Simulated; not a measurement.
# Phonon branches of Li

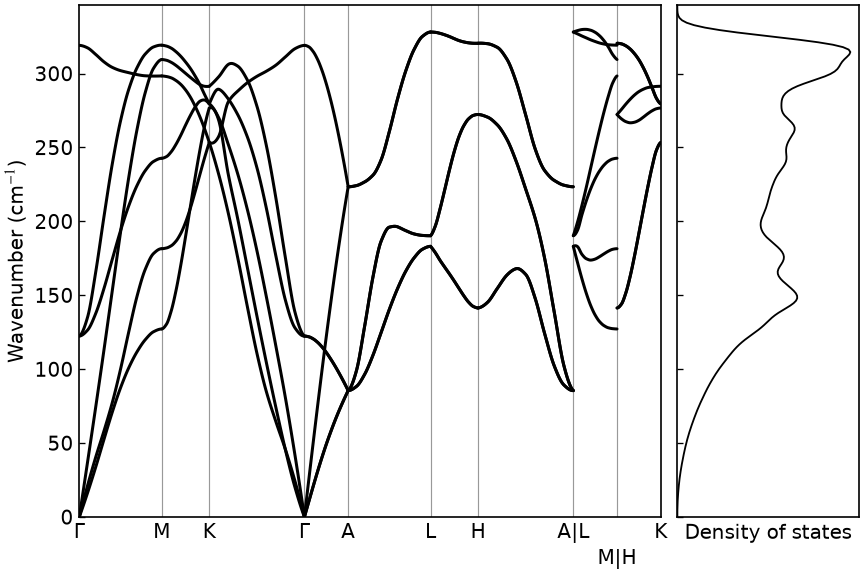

Li, hexagonal, space group P6₃/mmc (No. 194), with a = 3.059 Å and c = 4.990 Å. The phonons were computed with PBEsol by linear response on a 6 × 6 × 3 mesh of wavevectors (a plane-wave cutoff of 420 eV and 12 × 12 × 9 k-points), at the computed lattice constants. The density of states is smoothed a little.

With two atoms in the primitive cell there are six branches, three of them acoustic. The density of states peaks near 315 cm⁻¹; half of all modes lie below 226 cm⁻¹. Along Γ–A, for example, the two lowest branches coincide: they are the transverse acoustic pair, which reaches 85.5 cm⁻¹ at A. At 300 K the thermal energy kT corresponds to 209 cm⁻¹; the harmonic heat capacity then reaches 91 % of the classical 3R per mole of atoms.

Li normally takes another structure (Im3̄m).

The underlying crystal structure is not the ambient form of Li, or its cell was measured under non-ambient conditions.

Measured cost: 10 min on 4 threads of Arm Neoverse V1, shared host (DFPT phonons and electron-phonon coupling, PBEsol, Li, 2 atoms, k-mesh 12×12×9, cutoff 420 eV, q-mesh 6×6×3, dense mesh 24×24×12).
